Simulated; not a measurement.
# CH4ClNSi: one molecule under many settings, part 2 of 2

Gaussian basis; the settings change from run to run. The steps go on from the part before.

## 7. B2GP-PLYP/cc-pVDZ

Set apart from the defaults: atoms shaken by 0.08 Å, high accuracy.

Contents of in.yaml:

```yaml
crystal:
  periodic: [false, false, false]
  atoms:
    - {symbol: C, position_ang: [-0.484444, 1.469865, -0.030974]}
    - {symbol: N, position_ang: [0.379301, 0.719088, 0.456768]}
    - {symbol: Si, position_ang: [0.447487, -1.021581, 0.162225]}
    - {symbol: Cl, position_ang: [-0.901652, -1.700908, -1.198232]}
    - {symbol: H, position_ang: [-1.199713, 1.243685, -0.677543]}
    - {symbol: H, position_ang: [-0.296083, 2.528260, 0.063200]}
    - {symbol: H, position_ang: [1.723302, -1.484152, -0.548373]}
    - {symbol: H, position_ang: [0.338531, -1.620417, 1.522436]}
basis:
  gaussian: {orbitals: cc-pVDZ}
hamiltonian: {xc: {name: B2GP-PLYP}}
accuracy: high
output: {forces: true}
```

Started as:

```sh
$ dft run in.yaml --threads 2 --pin off --events-out ev --progress --plain --max-ram 4352MiB
```

The program printed (excerpt; [...] marks lines left out):

```text
Functional definition: B2GP-PLYP
  name "B2GP-PLYP"
  cite "Karton, Tarnopolsky, Lamère, Schatz & Martin, J. Phys. Chem. A 112, 12868 (2008) doi:10.1021/jp801805p"
  cite "Becke, Phys. Rev. A 38, 3098 (1988) doi:10.1103/PhysRevA.38.3098"
  cite "Lee, Yang & Parr, Phys. Rev. B 37, 785 (1988) doi:10.1103/PhysRevB.37.785"
[...]
1966 factors; integrals over basis functions are off by at most 3.7e-9 eV
[...]
mean field -22973.67342147 eV, -844.2669261239 hartree, gradient 8.4e-8 eV, S^2 0.000000; 0 other end points of the search recorded, 0 dependent functions left out
12 core orbitals not correlated: weight in the atoms' cores, before any rotation towards them, 1.000 or more for the frozen orbitals, at most 0.000 for the correlated occupied ones
reference -22973.67344078 eV, -844.2669268337 hartree; 12, 12 occupied and 60, 60 virtual orbitals, 1966 factors
second order -16.50608290 eV of doubles, -0.00000000 eV of singles
[...]
Total energy: -22979.61563063 eV, -844.4852982826 hartree
Atom 0 at    -0.484444     1.469865    -0.030974 Å, force     2.986571     2.770314     1.488963 eV/Å
Atom 1 at     0.379301     0.719088     0.456768 Å, force     1.562283    -2.158848     0.742358 eV/Å
Atom 2 at     0.447487    -1.021581     0.162225 Å, force     1.640050    -0.049585     0.539970 eV/Å
Atom 3 at    -0.901652    -1.700908    -1.198232 Å, force    -1.221026    -0.381232    -0.595978 eV/Å
Atom 4 at    -1.199713     1.243685    -0.677543 Å, force    -4.041263    -1.671165    -3.132102 eV/Å
Atom 5 at    -0.296083     2.528260     0.063200 Å, force    -0.348659     1.028237     0.517065 eV/Å
Atom 6 at     1.723302    -1.484152    -0.548373 Å, force    -0.423377     0.627075     0.700845 eV/Å
Atom 7 at     0.338531    -1.620417     1.522436 Å, force    -0.154578    -0.164795    -0.261121 eV/Å
Dipole moment:    -0.095570     0.205688     0.001075 e Å
```

Run time: 15 s. Hardware: 2 threads of Arm Neoverse V1, shared host; peak memory 0.33 GiB.

Largest force 5.379 eV/Å, dipole 1.09 D.

## 8. wB97X/aug-cc-pVDZ

Options: atoms shaken by 0.08 Å, relativity set to scalar.

Contents of in.yaml:

```yaml
crystal:
  periodic: [false, false, false]
  atoms:
    - {symbol: C, position_ang: [-0.326470, 1.418272, 0.080492]}
    - {symbol: N, position_ang: [0.452352, 0.630796, 0.404073]}
    - {symbol: Si, position_ang: [0.346970, -1.121767, 0.049711]}
    - {symbol: Cl, position_ang: [-0.986399, -1.674026, -1.255875]}
    - {symbol: H, position_ang: [-1.150718, 1.218154, -0.785054]}
    - {symbol: H, position_ang: [-0.501905, 2.493142, 0.232674]}
    - {symbol: H, position_ang: [1.832259, -1.290307, -0.489335]}
    - {symbol: H, position_ang: [0.353033, -1.784888, 1.603532]}
basis:
  gaussian: {orbitals: aug-cc-pVDZ}
hamiltonian: {xc: {name: wB97X}, pseudopotentials: {relativity: scalar}}
output: {forces: true}
```

Same command.

The program printed (excerpt; [...] marks lines left out):

```text
Functional definition: wB97X
  name "wB97X"
  cite "Chai & Head-Gordon, J. Chem. Phys. 128, 084106 (2008) doi:10.1063/1.2834918"
  cite "Becke, J. Chem. Phys. 107, 8554 (1997) doi:10.1063/1.475007"
[...]
  # The coefficients of nought are those of the uniform gas.
[...]
      + exact_x_lr(omega)
[...]
      + integral(e_c_pw_opposite_spin*poly(b97_u_opposite, 1, cos1, cos2, cos3, cos4))
1348 factors; integrals over basis functions are off by at most 6.1e-4 eV
545 factors; integrals over basis functions are off by at most 1.5e-5 eV
[...]
mean field -23040.81638515 eV, -846.7343845281 hartree, gradient 3.2e-5 eV, S^2 0.000000; 0 other end points of the search recorded, 0 dependent functions left out
[...]
reference -23040.81632096 eV, -846.7343821691 hartree; 24, 24 occupied and 112, 112 virtual orbitals, 1348 factors
Total energy: -23040.81632096 eV, -846.7343821691 hartree
Relativity: scalar
Atom 0 at    -0.326470     1.418272     0.080492 Å, force    -9.461056     6.947069    -6.504003 eV/Å
Atom 1 at     0.452352     0.630796     0.404073 Å, force     6.508225    -7.261293     3.893296 eV/Å
Atom 2 at     0.346970    -1.121767     0.049711 Å, force     4.950150     0.645204     3.830298 eV/Å
Atom 3 at    -0.986399    -1.674026    -1.255875 Å, force    -2.028710    -0.787079    -1.632888 eV/Å
Atom 4 at    -1.150718     1.218154    -0.785054 Å, force     0.880900    -0.250029     1.442655 eV/Å
Atom 5 at    -0.501905     2.493142     0.232674 Å, force     1.157587     0.262764     1.133579 eV/Å
Atom 6 at     1.832259    -1.290307    -0.489335 Å, force    -1.529961    -0.300741     0.264964 eV/Å
Atom 7 at     0.353033    -1.784888     1.603532 Å, force    -0.477134     0.744106    -2.427902 eV/Å
Dipole moment:    -0.216705     0.039891    -0.093500 e Å
```

It took 9.5 s on 2 threads of Arm Neoverse V1, shared host; peak memory 0.46 GiB.

Largest force 13.419 eV/Å, dipole 1.15 D.

## 9. r2SCAN/6-31G*

Set apart from the defaults: coordinates scaled by 0.96, D4 dispersion, the search for lower states set to light.

Contents of in.yaml:

```yaml
crystal:
  periodic: [false, false, false]
  atoms:
    - {symbol: C, position_ang: [-0.388546, 1.408871, -0.037349]}
    - {symbol: N, position_ang: [0.402914, 0.619096, 0.416001]}
    - {symbol: Si, position_ang: [0.474696, -1.011531, 0.153246]}
    - {symbol: Cl, position_ang: [-0.946241, -1.668106, -1.064839]}
    - {symbol: H, position_ang: [-1.173719, 1.144764, -0.691283]}
    - {symbol: H, position_ang: [-0.319450, 2.427698, 0.214231]}
    - {symbol: H, position_ang: [1.726732, -1.308120, -0.443773]}
    - {symbol: H, position_ang: [0.312030, -1.667585, 1.400295]}
basis:
  gaussian: {orbitals: "6-31G*"}
hamiltonian: {xc: {name: r2SCAN}, dispersion: d4}
scf: {lower_state_search: light}
```

The command is unchanged.

The program printed:

```text
Functional definition: r2SCAN
  name "r2SCAN"
  cite "Furness, Kaplan, Ning, Perdew & Sun, J. Phys. Chem. Lett. 11, 8208 (2020) doi:10.1021/acs.jpclett.0c02405"
  cite "Furness, Kaplan, Ning, Perdew & Sun, J. Phys. Chem. Lett. 11, 9248 (2020) doi:10.1021/acs.jpclett.0c03077"
  parent r2scan
  parameter k0 = 0.174
  parameter k1 = 0.065
  parameter a1 = 4.9479
  exchange = r2scan_x(k0 = k0, k1 = k1, a1 = a1)
  correlation = r2scan_c
952 factors; their error is unknown
mean field evaluation 1: about -22983.5906 eV, gradient 5.0e1 eV
mean field evaluation 2: about -22970.3421 eV, gradient 8.7e1 eV
mean field evaluation 4: about -22988.7894 eV, gradient 6.2e0 eV
mean field evaluation 8: about -22988.8177 eV, gradient 2.5e-1 eV
mean field evaluation 16: about -22988.8178 eV, gradient 2.6e-5 eV
mean field -22988.81782532 eV, -844.8234727000 hartree, gradient 2.6e-5 eV, S^2 0.000000; 0 other end points of the search recorded, 0 dependent functions left out
reference -22988.81783394 eV, -844.8234730169 hartree; 24, 24 occupied and 52, 52 virtual orbitals, 952 factors
Total energy: -22988.86082100 eV, -844.8250527620 hartree
```

It took 2.3 s on 2 threads of Arm Neoverse V1, shared host.

## 10. B2GP-PLYP/def2-TZVP

Options: charge +1, multiplicity 2, atoms shaken by 0.15 Å, a point charge of -1.00 e beside it.

Contents of in.yaml:

```yaml
crystal:
  periodic: [false, false, false]
  atoms:
    - {symbol: C, position_ang: [-0.379443, 1.411969, 0.129222]}
    - {symbol: N, position_ang: [0.690687, 0.807125, 0.478275]}
    - {symbol: Si, position_ang: [0.331522, -1.332570, 0.026553]}
    - {symbol: Cl, position_ang: [-1.111163, -1.692954, -1.058401]}
    - {symbol: H, position_ang: [-1.201440, 1.207143, -0.760558]}
    - {symbol: H, position_ang: [-0.512455, 2.182730, 0.167257]}
    - {symbol: H, position_ang: [1.895490, -1.052275, -0.267790]}
    - {symbol: H, position_ang: [0.187536, -1.659952, 1.305517]}
basis:
  gaussian: {orbitals: def2-TZVP, point_charges: [{charge: -1.00, position_ang: [5.050, 0.320, -0.334]}]}
total_charge: 1
magnetization: {spin_polarized: true, initial_magnetization: 1}
hamiltonian: {xc: {name: B2GP-PLYP}}
```

Launched as before.

The program printed (excerpt; [...] marks lines left out):

```text
Functional definition: B2GP-PLYP
  name "B2GP-PLYP"
  cite "Karton, Tarnopolsky, Lamère, Schatz & Martin, J. Phys. Chem. A 112, 12868 (2008) doi:10.1021/jp801805p"
  cite "Becke, Phys. Rev. A 38, 3098 (1988) doi:10.1103/PhysRevA.38.3098"
  cite "Lee, Yang & Parr, Phys. Rev. B 37, 785 (1988) doi:10.1103/PhysRevB.37.785"
[...]
1023 factors; integrals over basis functions are off by at most 9.5e-4 eV
[...]
mean field -22963.71457555 eV, -843.9009452865 hartree, gradient 8.0e-6 eV, S^2 0.819812; 2 other end points of the search recorded, 0 dependent functions left out
12 core orbitals not correlated: weight in the atoms' cores, before any rotation towards them, 1.000 or more for the frozen orbitals, at most 0.000 for the correlated occupied ones
reference -22963.71469556 eV, -843.9009496968 hartree; 12, 11 occupied and 136, 137 virtual orbitals, 1023 factors
second order -19.41841465 eV of doubles, -0.00000000 eV of singles
Total energy: -22970.70532483 eV, -844.1578505842 hartree
```

Wall time 13 s (2 threads of Arm Neoverse V1, shared host); peak memory 0.43 GiB.

⟨S²⟩ 0.820.

## 11. All runs side by side

| level | charge | multiplicity | geometry | functions | energy (eV) | time |
| --- | --- | --- | --- | --- | --- | --- |
| RPA/def2-TZVPP | 0 | 1 | shaken | 202 | -22962.844 | 19 s |
| B97M-V/def2-TZVPD | 0 | 1 | relaxed | 199 | -22989.767 | 14 s |
| r2SCAN/def2-TZVPD | 0 | 3 | relaxed | 199 | -22988.872 | 14 s |
| wPBEh/def2-TZVPD | 0 | 1 | shaken | 199 | -22982.944 | 25 s |
| wB97M-V/def2-mTZVP | 0 | 1 | scaled | 94 | -22991.839 | 6.5 s |
| B2GP-PLYP/cc-pVDZ | 0 | 1 | shaken | 84 | -22979.616 | 15 s |
| wB97X/aug-cc-pVDZ | 0 | 1 | shaken | 136 | -23040.816 | 9.5 s |
| r2SCAN/6-31G* | 0 | 1 | scaled | 76 | -22988.861 | 2.3 s |
| B2GP-PLYP/def2-TZVP | 1 | 2 | shaken, point charge | 160 | -22970.705 | 13 s |

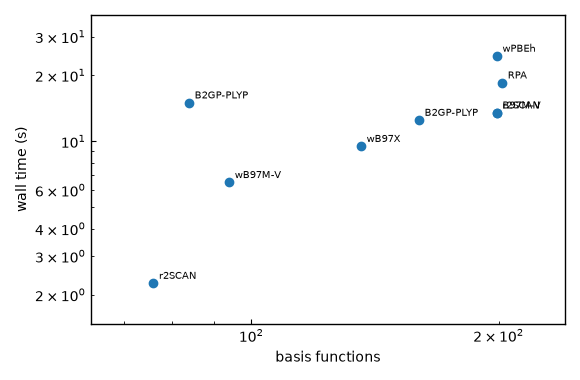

Wall time against the number of basis functions (shared host).

## 12. Results

What follows sums up all 2 parts.

| quantity | value |
| --- | --- |
| runs | 9 |
| quickest | r2SCAN/6-31G*, 2.3 s |
| slowest | wPBEh/def2-TZVPD, 25 s |

What this shows: The runs differ in state or geometry as well as level, so their energies can't be set against each other. wPBEh/def2-TZVPD took 11 times as long as r2SCAN/6-31G*. The jobs differ in tasks and options as well as level. At the PBE0-D4/def2-TZVP geometry and in the same state, runs without warnings or point charges leave forces up to 0.18 eV/Å (B97M-V/def2-TZVPD), against 15.9 eV/Å where the atoms were moved.
